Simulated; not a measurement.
# FeI$_{2}$: 7 runs along one coordinate

System: FeI$_{2}$ (P-3m1, 3 atoms in the cell).
Method: Kohn-Sham DFT of a periodic cell, PBEsol, all-electron LAPW, scalar-relativistic, spin-polarised.

The 7 runs differ only in the geometry, by an even scaling of the cell at fixed fractional positions. The structure derives from an entry of the Crystallography Open Database.

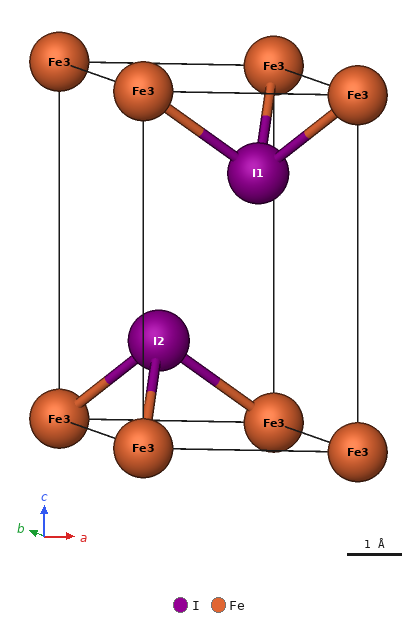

Figure 1. The structure of run 4 (ball-and-stick view of the cell of the calculation, seen slightly off an axis; atoms are numbered from 1 in the order of the input). An atom can appear more than once, as a periodic image.

## Input of run 4
```yaml
crystal:
  lattice:
    - [4.04, 0.0, 0.0]
    - [-2.02, 3.4987426313, 0.0]
    - [0.0, 0.0, 6.75]
  atoms:
    - { symbol: I, position: [0.6666666667, 0.3333333333, 0.75] }
    - { symbol: I, position: [0.3333333333, 0.6666666667, 0.25] }
    - { symbol: Fe, position: [0.0, 0.0, 0.0], spin: 3.0 }
kpoints:
  mp_grid: { grid: [8, 8, 4] }
scf:
  occupations: { method: fermi_dirac, width: 0.05 }
hamiltonian:
  xc: pbesol
  pseudopotentials: { kind: all_electron, lapw: { basis_error: 0.001 } }
magnetization:
  spin_polarized: true
output:
  forces: true
  stress: true
  eigenvalues: true
```

Command:
```bash
dft run input.yaml --threads 4 --pin off --max-ram 12288MiB --backend cpu --events-out ev --progress --plain --runs-dir out
```

Lattice vectors (Å) and fractional positions of run 4:
```
   4.040000    0.000000    0.000000
  -2.020000    3.498743    0.000000
   0.000000    0.000000    6.750000
I   0.666667  0.333333  0.750000
I   0.333333  0.666667  0.250000
Fe  0.000000  0.000000  0.000000
```

Run 3 differs from it as follows:
```diff
-    - [4.04, 0.0, 0.0]
-    - [-2.02, 3.4987426313, 0.0]
-    - [0.0, 0.0, 6.75]
+    - [4.0128850891, 0.0, 0.0]
+    - [-2.0064425445, 3.4752604296, 0.0]
+    - [0.0, 0.0, 6.7046966216]
```

## Results, with one run withheld

| run | volume per atom (Å³) | free energy per atom, from the lowest run given (meV) | pressure (GPa) |
| --- | --- | --- | --- |
| 1 | 29.895 | 0.00 | −1.82 |
| 2 | 30.531 | 8.69 | −2.53 |
| 3 | 31.167 | ? | ? |
| 4 | 31.804 | 33.61 | −3.69 |
| 5 | 32.440 | 49.24 | −4.17 |
| 6 | 33.076 | 66.65 | −4.58 |
| 7 | 33.712 | 85.59 | −4.95 |

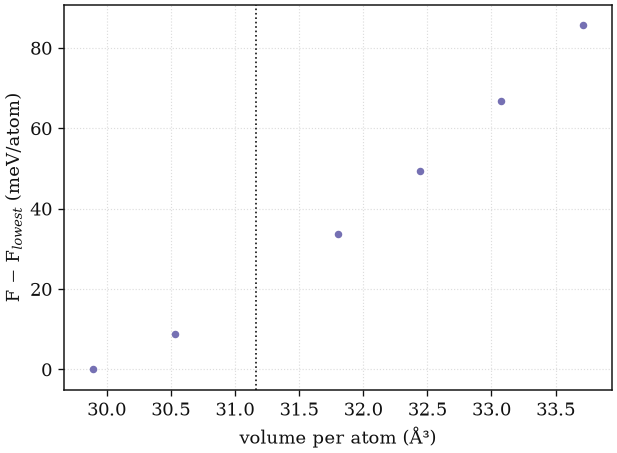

Figure 2. Free energy per atom of the runs given; the dotted line marks run 3.

Fit the runs given and predict run 3.

A cubic polynomial in V^(−2/3) (the Birch–Murnaghan form), fitted to the 6 runs given, misses them by at most 0.01 meV per atom. With x = V^(−2/3) − 0.09950 Å⁻², it reads F = 34.947 − 11210 x + 7.0949e+05 x² + 2.7744e+06 x³ (meV per atom). At run 3 it gives 19.99 meV per atom, and the run itself gives 20.00. The slope of the fit gives a pressure −dF/dV of −3.15 GPa there, and the run prints −3.15 GPa. The fit has no minimum inside this range.

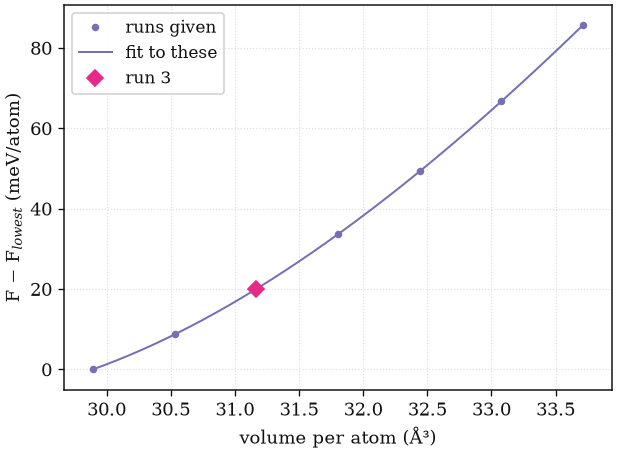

Figure 3. The fit and the withheld run.

## Output, shortened to warnings, some set-up lines, iterations and results (run 3)
```
Basis set: ecut = 224.49197984806162 eV, 701 PW (Γ), exchange–correlation at level 2
Symmetry: 12 space group operations
k-points: 35 of 256
Initial density: superposition of atomic densities (chi_scale 0.1, normalization cell, long waves kept (reshape's long-wave potential 0.16 eV rms))
[...]
SCF iter   1: F=—  HF=-421725.181909 eV  |F-HF|=—  |Δ(HF+E_count)|=         —  Δρ=1.11e-2 (↑1.11e-2 ↓9.06e-3)  dr2=2.64e-1  dr2_m=6.76e-2  M=3.994 μB ∫|m|=3.996 μB  β_m=0.30  …
SCF iter   2: F=—  HF=-421725.159839 eV  |F-HF|=—  |Δ(HF+E_count)|=   2.21e-2  Δρ=8.81e-3 (↑7.42e-3 ↓8.81e-3)  dr2=8.30e-2  dr2_m=4.49e-2  M=4.000 μB ∫|m|=4.006 μB  β_m=0.58  …
SCF iter   3: F=—  HF=-421725.190249 eV  |F-HF|=—  |Δ(HF+E_count)|=         —  Δρ=4.75e-3 (↑3.58e-3 ↓4.75e-3)  dr2=2.22e-1  dr2_m=3.29e-3  M=3.997 μB ∫|m|=4.006 μB  β_m=0.58  …
SCF iter   4: F=—  HF=-421725.300367 eV  |F-HF|=—  |Δ(HF+E_count)|=   1.10e-1  Δρ=5.90e-3 (↑1.93e-3 ↓5.90e-3)  dr2=9.60e-2  dr2_m=4.48e-3  M=4.000 μB ∫|m|=4.022 μB  β_m=0.41  …
SCF iter   5: F=—  HF=-421725.102648 eV  |F-HF|=—  |Δ(HF+E_count)|=   1.98e-1  Δρ=1.64e-3 (↑1.50e-3 ↓1.64e-3)  dr2=2.44e-2  dr2_m=7.14e-4  M=4.000 μB ∫|m|=4.015 μB  β_m=0.72  …
[... 7 lines ...]
SCF iter  13: F=—  HF=-421725.103757 eV  |F-HF|=—  |Δ(HF+E_count)|=   9.61e-7  Δρ=4.40e-6 (↑3.33e-6 ↓4.40e-6)  dr2=8.64e-8  dr2_m=8.60e-10  M=4.000 μB ∫|m|=4.018 μB  β_m=0.99 …
SCF iter  14: F=—  HF=-421725.103757 eV  |F-HF|=—  |Δ(HF+E_count)|=   1.20e-7  Δρ=3.41e-6 (↑2.16e-6 ↓3.41e-6)  dr2=8.59e-8  dr2_m=6.21e-10  M=4.000 μB ∫|m|=4.018 μB  β_m=0.80 …
SCF iter  15: F=—  HF=-421725.103757 eV  |F-HF|=—  |Δ(HF+E_count)|=   1.54e-8  Δρ=9.31e-7 (↑9.31e-7 ↓8.33e-7)  dr2=5.03e-9  dr2_m=3.79e-11  M=4.000 μB ∫|m|=4.018 μB  β_m=0.81 …
SCF iter  16: F=-421725.103757 eV  HF=-421725.103757 eV  |F-HF|=5.94e-9  |Δ(HF+E_count)|=   1.22e-9  Δρ=7.21e-7 (↑4.26e-7 ↓7.21e-7)  dr2=2.88e-9  dr2_m=3.25e-11  M=4.000 μB …
SCF 1 converged in 16 iterations: F = -421725.103757 eV  dr2 = 2.88e-9
SCF converged after 16 iterations
Magnetization: 4.0000 μB (35.0000 up, 31.0000 down)
Absolute magnetization: 4.0183 μB (∫|ρ↑−ρ↓|)
Spin contamination: 0.0201 ħ² per cell (⟨S²⟩ above its minimum at these occupations)
Per-site moments (μB) at R_I (Å): [(0.1876616936253619, 1.4404051053898919), (0.1876616936253619, 1.4404051053898919), (3.494910649131656, 1.419194249110312)]
Free energy (F): -421725.103757 eV
Harris-Foulkes:  -421725.103757 eV  (|F-HF|=5.94e-9)
Internal energy: -421725.078066 eV  (E = F + TS)
E sigma→0 (E₀):  -421725.090911 eV
Entropy (-TS):   -0.025692 eV (-8.564 meV/atom)
Fermi energy:    9.214882 eV
--- Per-component energies (eV) ---
  E_band       = -3057.659396
  E_kinetic    = 444754.661692
  E_xc         = -11206.916194
  E_electrostatic = -855272.823564  (all electrons and nuclei)
  E_smearing   = -0.025692  (= −TS)
  E_closure    = 0.000000  (closes the sum)
  E_atoms      = -421711.803045  (free atoms, spherical and without spin; not in F)
  Σ components = -421725.103757   (vs F -421725.103757, Δ=0.00e0)
  Basis errors (estimates in eV, not in F): energy 4.8e-4 per atom: plane waves 4.2e-4 (2.3e-4 summed), levels above the bands 7.1e-71, relativity 1.7e-8, radial functions 6.2e-5, core shells 9.9e-10; eigenvalues (radial functions only) 1.6e-6; not estimated: angular momenta, meshes, grids; target …
--- Forces (eV/Å), atoms counted from 1 ---
  atom   1  I      0.00000000     0.00000000     0.67683394
  atom   2  I     -0.00000000    -0.00000000    -0.67683394
  atom   3  Fe     0.00000000     0.00000000     0.00000000
  max |Σ_I F_I| component: 1.16e-18 eV/Å
--- Stress (GPa, compression-positive) ---
       -3.107496      -0.000000      -0.000000
       -0.000000      -3.107496      -0.000000
       -0.000000      -0.000000      -3.230368
  P = ⅓ Tr σ = -3.1485 GPa (-31.485 kbar)
```

Run times: 7 timed runs behind this (PBEsol single point; inputs of 3 atoms) took 20 to 22 s of wall time each (median 21 s), on 4 threads of Arm Neoverse V1. The hosts were shared, and the program was a development build.
